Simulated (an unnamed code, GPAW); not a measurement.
# Ba2SrP2 (model structure) sheet: optical absorption, part 2 of 2

A sheet has no bulk dielectric constant, so the results for Ba2SrP2 (model structure) are given per area. The structure is a model built here, which may or may not match a known phase. The cell is first relaxed with the unnamed code.

GPAW 26.7.0; DFT, LDA, plane-wave PAW (GPAW data sets), scalar-relativistic, RPA, optical limit.

So far: The starting structure; Relaxation.

## 3. Ground state

The self-consistent density comes first; it also tells whether there is a gap, which decides the occupations and the need for a Drude term.

This step: DFT, LDA, plane-wave PAW (GPAW data sets), scalar-relativistic, ground state (GPAW 26.7.0).

The cell differs from the one that the last finished run ended in (c 36.834 → 22.009 Å).

Contents of gs.py:

```python
from ase import Atoms
from ase.dft.bandgap import bandgap
from gpaw import GPAW, PW, FermiDirac

atoms = Atoms(['Ba', 'Ba', 'Sr', 'P', 'P'],
              cell=[[4.54757233, 0.00000000, 0.00000000],
                    [-2.27378617, 3.93831316, 0.00000000],
                    [0.00000000, 0.00000000, 22.00948249]],
              scaled_positions=[[0.00000000, 1.00000000, 0.35497874],
                                [0.33333333, 0.66666667, 0.64502126],
                                [0.66666667, 0.33333333, 0.50000000],
                                [1.00000000, 1.00000000, 0.58143716],
                                [0.33333333, 0.66666667, 0.41856284]],
              pbc=[True, True, False])
atoms.calc = GPAW(mode=PW(500), xc='LDA', kpts={'size': (6, 6, 1), 'gamma': True},
                  occupations=FermiDirac(0.05), maxiter=150, txt='gs.txt')
print('energy (eV)', atoms.get_potential_energy())
print('Fermi level (eV)', atoms.calc.get_fermi_level())
print('valence electrons', atoms.calc.get_number_of_electrons())
print('gap (eV)', bandgap(atoms.calc, output=None)[0])
print('direct gap (eV)', bandgap(atoms.calc, direct=True, output=None)[0])
atoms.calc.write('gs.gpw')
```

Started as:

```console
$ OMP_NUM_THREADS=1 python gs.py
```

Numbers of over 12 decimals in the logs are rounded to 6 here.

What it wrote:

```text
__  _  _
 | _ |_)|_||  |
 |__||  | ||/\| - 26.7.0

Versions:
  Python: 3.12.14
  ASE:    3.29.0
  Numpy:  2.5.5
  Scipy:  1.18.1
  Libxc:  7.0.0

Input parameters:
  mode=PW(ecut=500.0),
  kpts=MonkhorstPack(size=(6, 6, 1), gamma=True),
  maxiter=150,
  occupations=Occupations(name='fermi-dirac', width=0.05, fixmagmom=False),
  xc=XC(name='LDA')

Diagonalizing LCAO Hamiltonian
Converting LCAO to pw mode

             Ba     P

                  Sr

             P
         Ba

Atoms  # Å, Bohr magnetons
|   | symbol |         x |        y |         z |    initial magnetic moments |
| 0 |     Ba | -2.273786 | 3.938313 |  7.812898 | ( 0.0000,  0.0000,  0.0000) |
| 1 |     Ba | -0.000000 | 2.625542 | 14.196584 | ( 0.0000,  0.0000,  0.0000) |
| 2 |     Sr |  2.273786 | 1.312771 | 11.004741 | ( 0.0000,  0.0000,  0.0000) |
| 3 |      P |  2.273786 | 3.938313 | 12.797131 | ( 0.0000,  0.0000,  0.0000) |
| 4 |      P | -0.000000 | 2.625542 |  9.212351 | ( 0.0000,  0.0000,  0.0000) |

Unit cell  # Å
| periodic |         x |        y |         z |   lengths |     angles |
|      yes |  4.547572 | 0.000000 |  0.000000 |  4.547572 |  90.000000 |
|      yes | -2.273786 | 3.938313 |  0.000000 |  4.547572 |  90.000000 |
|       no |  0.000000 | 0.000000 | 22.009482 | 22.009482 | 120.000000 |

Number of symmetries: 2
Symmetry operations  # r_c * U_cc + t_c -> r_c
|   | kind |            matrix            |
| 0 |  E   |  1, 0, 0,  0, 1, 0,  0, 0, 1 |
| 1 |  σ   |  0,-1, 0, -1, 0, 0,  0, 0, 1 |

BZ-sampling:
  Number of BZ points: 36
  Number of IBZ points: 13

  Monkhorst-Pack size: [6, 6, 1]
  Monkhorst-Pack shift: [0.083333, 0.083333, 0.0]

K-points  # in reciprocal-cell coordinates
|     |                                coordinates |     weight |
|   0 | (  0.00000000,   0.00000000,   0.00000000) | 0.02777778 |
|   1 | (  0.16666667,  -0.16666667,   0.00000000) | 0.05555556 |
|   2 | (  0.16666667,   0.00000000,   0.00000000) | 0.11111111 |
|   3 | (  0.16666667,   0.16666667,   0.00000000) | 0.05555556 |
|   4 | (  0.33333333,  -0.33333333,   0.00000000) | 0.05555556 |
|   5 | (  0.33333333,  -0.16666667,   0.00000000) | 0.11111111 |
|   6 | (  0.33333333,   0.00000000,   0.00000000) | 0.11111111 |
|   7 | (  0.33333333,   0.16666667,   0.00000000) | 0.11111111 |
|   8 | (  0.33333333,   0.33333333,   0.00000000) | 0.05555556 |
|   9 | (  0.50000000,   0.00000000,   0.00000000) | 0.05555556 |
| ... |                                            |            |
|  12 | (  0.50000000,   0.50000000,   0.00000000) | 0.02777778 |

Plane wave coefficients: 10045
Cutoff: 500.0 eV

Spin-components: 1 (collinear spins)
Bands:           23
Projectors:      27
Spin-degeneracy: 2
Datatype:        complex128

Parallelization:
  kpt:    1
  domain: 1
  band:   1

Density:
  Valence electrons: 40.0
  Components: 1
  Grid points: [ 24  24 120]
  Charge: 0.0  # |e|

Potential:
  Grid points: [ 24  24 120]

species:
  Ba:
    name:    Barium
    id:
    Z:       56.0
    valence: 10
    core:    46
    charge:  0.0  # [|e|]
    compensation charges:
      type: gauss
      rc: 0.37  # [Å]
      lmax: 2
    cutoffs:
      filter: 2.06  # [Å]
      core: 2.33  # [Å]
    projectors
    | kind |    occ | energy [eV] | rcut [Å] |
    |   5s |  2.000 |     -33.774 |    1.164 |
    |   6s |  2.000 |      -3.346 |    1.164 |
    |   5p |  6.000 |     -18.813 |    1.164 |
    |    p |        |       0.000 |    1.164 |
    |    d |        |       0.000 |    1.164 |
    |    d |        |      27.211 |    1.164 |

    Using partial waves for Ba as LCAO basis

  Sr:
    name:    Strontium
    id:
    Z:       38.0
    valence: 10
    core:    28
    charge:  0.0  # [|e|]
    compensation charges:
      type: gauss
      rc: 0.40  # [Å]
      lmax: 2
    cutoffs:
      filter: 2.39  # [Å]
      core: 1.85  # [Å]
    projectors
    | kind |    occ | energy [eV] | rcut [Å] |
    |   4s |  2.000 |     -40.901 |    1.291 |
    |   5s |  2.000 |      -3.641 |    1.291 |
    |   4p |  6.000 |     -22.864 |    1.291 |
    |    p |        |       4.348 |    1.291 |
    |    d |        |       0.000 |    1.254 |

    Using partial waves for Sr as LCAO basis

  P:
    name:    Phosphorus
    id:
    Z:       15.0
    valence: 5
    core:    10
    charge:  0.0  # [|e|]
    compensation charges:
      type: gauss
      rc: 0.30  # [Å]
      lmax: 2
    cutoffs:
      filter: 1.69  # [Å]
      core: 1.81  # [Å]
    projectors
    | kind |    occ | energy [eV] | rcut [Å] |
    |   3s |  2.000 |     -14.015 |    0.953 |
    |   3p |  3.000 |      -5.596 |    0.953 |
    |    s |        |      13.197 |    0.953 |
    |    p |        |      21.615 |    0.953 |
    |    d |        |       0.000 |    0.953 |

    Using partial waves for P as LCAO basis

Reference energy: -547157.493783  # eV

eigensolver:
  PPCG
  Converge bands: occupied
  niter=2

density mixing:
  MSR1-Mixer
  Pratt-step length: 0.05
  Maximum mixing coefficient: 0.75
  Old densities: 10
  SVD Regularization: 0.005
  Good broyden scale: 1.0
  Trust region scale: 1.0
  Backstep threshold: 4.0
  History deletion threshold: 6.0
  Fourier metric: weight=20.0, sigma=0.015

occupation numbers:
  Fermi-Dirac:
    width: 0.0500  # eV

poisson solver:
  ecut: 4000.0  # eV

xc functional:
  name: None

convergence criteria:
- Maximum [total energy] change in last 3 cyles: 0.0005 eV / valence electron
- Maximum integral of absolute [dens]ity change: 0.0001 electrons / valence electron
- Maximum integral of absolute [eigenst]ate change: 4e-08 eV^2 / valence electron
maximum number of iterations: 150

SCF iterations
|iter     |      energy | eigst |  dens |
|iter:   1||  -25.744841 | -0.11 |       |
|iter:   2||  -24.867341 | -1.64 | -0.91 |
|iter:   3||  -22.740012 | -0.99 | -0.96 |
|iter:   4||  -22.727935 | -1.83 | -1.42 |
|iter:   5||  -22.769616 | -1.89 | -1.64 |
|iter:   6||  -22.677004 | -2.43 | -1.69 |
|iter:   7||  -22.677617 | -3.56 | -2.52 |
|iter:   8||  -22.677952c| -4.87 | -2.99 |
|iter:   9||  -22.677795c| -5.98 | -3.55 |
|iter:  10||  -22.677869c| -6.30 | -3.72 |
|iter:  11||  -22.677843c| -7.37 | -4.18c|
|iter:  12||  -22.677847c| -7.83c| -4.92c|

Converged in 12 steps
Energy contributions relative to reference atoms: (reference = -547157.493783)

Energy contributions:
  Kinetic:          24.816532
  Coulomb:         -16.202092
  Zero:             -0.368978
  External:          0.000000
  Xc:              -30.920416
  Entropy:          -0.005786
  Spinorbit:         0.000000
  ----------------------------
  Free energy:     -22.680740
  Extrapolated:    -22.677847

dipole moment: (-20.781605, -33.937255, 0.000019)  # |e|*Ang

Fermi level: 1.241
Eigenvalues  # (at kpt = [0.000, 0.000, 0.000])
| band index |      eig [eV] | occ [0-2] |
|          0 |       -32.744 |     2.000 |
|        ... |               |           |
|         12 |        -6.858 |     2.000 |
|         13 |        -6.472 |     2.000 |
|         14 |        -0.845 |     2.000 |
|         15 |         0.259 |     2.000 |
|         16 |         0.454 |     2.000 |
|         17 |         0.454 |     2.000 |
|         18 |         0.884 |     1.998 |
|         19 |         0.884 |     1.998 |
|         20 |         1.298 |     0.485 |
|         21 |         1.572 |     0.003 |
|         22 |         2.955 |     0.000 |

Gap: 0.293 eV
Transition (v -> c):
  (s=0, k=3, n=19, [0.17, 0.17, 0.00]) -> (s=0, k=0, n=20, [0.00, 0.00, 0.00])
Direct/indirect transitions are different
Direct gap: 0.415 eV
Transition at: (s=0, k=0, n=19, [0.00, 0.00, 0.00])
vacuum-level: 3.105  # V

--- standard output ---
energy (eV) -22.677847
Fermi level (eV) 1.241456
valence electrons 40.0
gap (eV) 0.292800
direct gap (eV) 0.414741
```

This step gave:

* energy: -22.68 eV
* Fermi energy: 1.241 eV
* gap on the k-mesh: 0.2928 eV
* direct gap on the mesh: 0.4147 eV
* electrons: 40

There is a gap, 0.29 eV on this mesh (points off the mesh can give less), so no carriers' term is needed.

## 4. Coarser mesh, 6×6×1

A change of the response mesh tests the sum over the zone.

This step: DFT, LDA, plane-wave PAW (GPAW data sets), scalar-relativistic, bands at fixed density (GPAW 26.7.0).

Contents of nscf.py:

```python
from ase.dft.bandgap import bandgap
from gpaw import GPAW, FermiDirac

calc = GPAW('gs.gpw').fixed_density(kpts={'size': (6, 6, 1), 'gamma': True}, nbands=88, convergence={'bands': 82},
                                    occupations=FermiDirac(0.001), txt='nscf.txt')
print('gap (eV)', bandgap(calc, output=None)[0])
print('direct gap (eV)', bandgap(calc, direct=True, output=None)[0])
print('top band over the Fermi level (eV)', min(calc.get_eigenvalues(kpt=k)[81] for k in range(len(calc.get_ibz_k_points()))) - calc.get_fermi_level())
calc.write('full.gpw', mode='all')
```

Started as:

```console
$ OMP_NUM_THREADS=1 python nscf.py
```

What it wrote:

```text
Diagonalizing LCAO Hamiltonian
Converting LCAO to pw mode
convergence criteria:
- Maximum integral of absolute [eigenst]ate change: 4e-08 eV^2 / valence electron
maximum number of iterations: 150

SCF iterations
|iter     |      energy | eigst |  dens |
|iter:   1||             | +3.63 |       |
|iter:   2||             | +2.28 |       |
|iter:   3||             | +1.31 |       |
|iter:   4||             | +0.35 |       |
|iter:   5||             | -0.47 |       |
|iter:   6||             | -1.17 |       |
|iter:   7||             | -1.83 |       |
|iter:   8||             | -2.37 |       |
|iter:   9||             | -2.94 |       |
|iter:  10||             | -3.44 |       |
|iter:  11||             | -3.97 |       |
|iter:  12||             | -4.43 |       |
|iter:  13||             | -4.93 |       |
|iter:  14||             | -5.39 |       |
|iter:  15||             | -5.86 |       |
|iter:  16||             | -6.31 |       |
|iter:  17||             | -6.74 |       |
|iter:  18||             | -7.04 |       |
|iter:  19||             | -7.31 |       |
|iter:  20||             | -7.62c|       |
SCF steps: 20
  __  _  _
 | _ |_)|_||  |
 |__||  | ||/\| - 26.7.0

Versions:
  Python: 3.12.14
  ASE:    3.29.0
  Numpy:  2.5.5
  Scipy:  1.18.1
  Libxc:  7.0.0

Input parameters:
  mode=PW(ecut=500.0),
  convergence={'bands': 82},
  gpts=array([ 24,  24, 120]),
  kpts=MonkhorstPack(size=(6, 6, 1), gamma=True),
  maxiter=150,
  nbands=88,
  occupations=Occupations(name='fermi-dirac', width=0.001, fixmagmom=False),
  parallel={},
  xc=XC(name='LDA')

--- standard output ---
gap (eV) 0.292800
direct gap (eV) 0.414741
top band over the Fermi level (eV) 14.158637
```

## 5. Dielectric function on the coarser mesh, 6×6×1

The spectrum is a sum over the zone, so the mesh is the first thing to converge.

This step: DFT, LDA, plane-wave PAW (GPAW data sets), scalar-relativistic, RPA, optical limit (GPAW 26.7.0).

Contents of df.py:

```python
from gpaw.response.df import DielectricFunction

df = DielectricFunction('full.gpw', frequencies={'type': 'nonlinear', 'domega0': 0.03, 'omega2': 8},
                        ecut=80,
                        eta=0.1,
                        nbands=82,
                        truncation='2D',
                        txt='df.txt')
for direction in ['x']:
    df.get_polarizability(xc='RPA', direction=direction, filename=f'df_{direction}.csv')
```

Started as:

```console
$ OMP_NUM_THREADS=1 python df.py
```

What it wrote:

```text
Using integrator: PointIntegrator
NonLinearFrequencyDescriptor(from 0.000 to 49.084 eV, 463 points)
Nonperiodic BCs:  [False False  True]
Using integrator: PointIntegrator
NonLinearFrequencyDescriptor(from 0.000 to 49.084 eV, 463 points)
Nonperiodic BCs:  [False False  True]

Calculating chi0 body with:
    Ground state adapter containing:
    Number of spins: 1
    Number of kpoints: 36
    Number of irreducible kpoints: 13
    Number of completely occupied states: 20
    Number of partially occupied states: 20

    Linear response parametrization:
    q_c: [0.0, 0.0, 0.0]
    Number of frequency points: 463
    Planewave cutoff: 80.0
    Number of bands: 82
    Number of planewaves: 663
    Broadening (eta): 0.1

Integrating chi0 body.

Symmetries of q_c:
    Direct symmetries (Uq -> q): 2
    Indirect symmetries (TUq -> q): 2
In total 4 allowed symmetries.

13 groups of equivalent kpoints. 63.888889% reduction.

Integral kind: spectral function

Calculating chi0 optical extensions with:
    Ground state adapter containing:
    Number of spins: 1
    Number of kpoints: 36
    Number of irreducible kpoints: 13
    Number of completely occupied states: 20
    Number of partially occupied states: 20

    Linear response parametrization:
    Number of frequency points: 463
    Planewave cutoff: 80.0
    Number of bands: 82
    Number of planewaves: 663
    Broadening (eta): 0.1
Integrating chi0 head and wings.

Symmetries of q_c:
    Direct symmetries (Uq -> q): 2
    Indirect symmetries (TUq -> q): 2
In total 4 allowed symmetries.

13 groups of equivalent kpoints. 63.888889% reduction.

Integral kind: spectral function wings
```

Read-outs, printed or worked out from the files:

| Quantity | Value |
| --- | --- |
| static polarisability along x | 13.95 Å |

The absorbance of the free sheet, E ∥ x has structure finer than the step of the table below, so its rows give means over 1 eV, whole bins alone (the curve runs from 0 to 14.1 eV). Peaks (eV: height): 0.4: 3.30, 1.2: 5.59, 3.2: 10.7, 4.2: 11.1, 5.0: 14.3, 6.1: 13.4, 6.8: 13.6.

Sum at mesh points, not converged in k; values under the direct gap are tails of Lorentzian lines. The absorbance of the free sheet, E ∥ x by photon energy; means over each step:

| photon energy (eV) | absorbance of the free sheet, E ∥ x (%) |
| --- | --- |
| 1 | 3.27 |
| 2 | 6.17 |
| 3 | 9.69 |
| 4 | 9.01 |
| 5 | 11.2 |
| 6 | 11.5 |
| 7 | 11.5 |
| 8 | 8.21 |
| 9 | 4.42 |
| 10 | 4.00 |
| 11 | 3.86 |
| 12 | 3.18 |
| 13 | 3.85 |

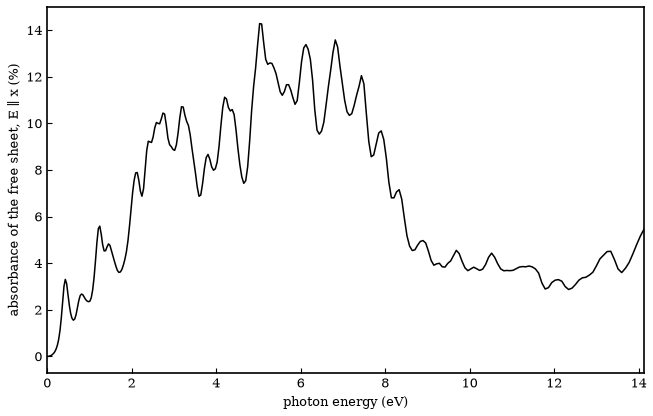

Absorbance of the free sheet, E ∥ x, plotted against photon energy.

The Im polarisability per area, E ∥ x has structure finer than the step of the table below, so its rows give means over 0.5 eV, whole bins alone (the curve runs from 0 to 14.1 eV). Peaks (eV: height): 0.43: 12.5, 1.21: 7.53, 2.59: 6.80, 5.03: 5.24.

Sum at mesh points, not converged in k; values under the direct gap are tails of Lorentzian lines. The Im polarisability per area, E ∥ x by photon energy; means over each step:

| photon energy (eV) | Im polarisability per area, E ∥ x (Å) |
| --- | --- |
| 0.5 | 6.93 |
| 1.0 | 5.10 |
| 1.5 | 4.92 |
| 2.0 | 5.05 |
| 2.5 | 6.43 |
| 3.0 | 5.64 |
| 3.5 | 4.18 |
| 4.0 | 3.94 |
| 4.5 | 3.56 |
| 5.0 | 4.43 |
| 5.5 | 3.86 |
| 6.0 | 3.63 |
| 6.5 | 2.94 |
| 7.0 | 3.01 |
| 7.5 | 2.47 |
| 8.0 | 1.81 |
| 8.5 | 1.12 |
| 9.0 | 0.825 |
| 9.5 | 0.710 |
| 10.0 | 0.630 |
| 10.5 | 0.632 |
| 11.0 | 0.554 |
| 11.5 | 0.522 |
| 12.0 | 0.424 |
| 12.5 | 0.405 |
| 13.0 | 0.492 |
| 13.5 | 0.488 |

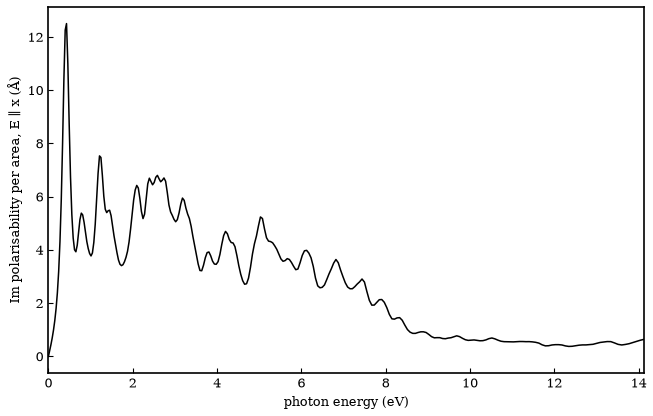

Im polarisability per area, E ∥ x, plotted against photon energy.

## 6. Outcome

| Property | Result |
| --- | --- |
| static polarisability along x | 13.9 Å |

In words: At this level (LDA, RPA) the Ba2SrP2 sheet has a static in-plane polarisability of 13.95 Å and absorbs 6.9 % of green light at normal incidence. On the mesh the gap is 0.29 eV and the least direct gap 0.41 eV, so on this mesh the band edges lie at different points. Excitons and phonon-assisted transitions are missing; LDA gaps are as a rule too small, which pulls the onset down and the polarisability up. Spin-orbit coupling is left out although heavy atoms are present. The curves end at 14 eV, about where the summed bands run out. GPAW gives the polarisability directly, with the Coulomb interaction cut off across the sheet. The gap is small and seen on the mesh alone; bands may touch between the points, and no carriers' term was added. The sum runs over mesh points 0.27 Å⁻¹ apart with no interpolation, so peaks are partly noise of the mesh; over so small a direct gap single mesh points weigh heavily, so ε∞, n and their changes from run to run can be far off. Besides steps told in other documents, this task had 1 step that ran out of time; those not told in a step above aren't shown.

[Machine, clock and banner lines and Python warnings are left out of the logs.]

[Logs are printed without paths, hosts, clocks, repeated set-up lines and the standing remarks that a program may print on its own settings, such as how far it seeks lower states.]

[Hosts, paths, dates, database ids (printed as entryN), source tags and the programs' standing remarks are cut or masked in the printed files.]
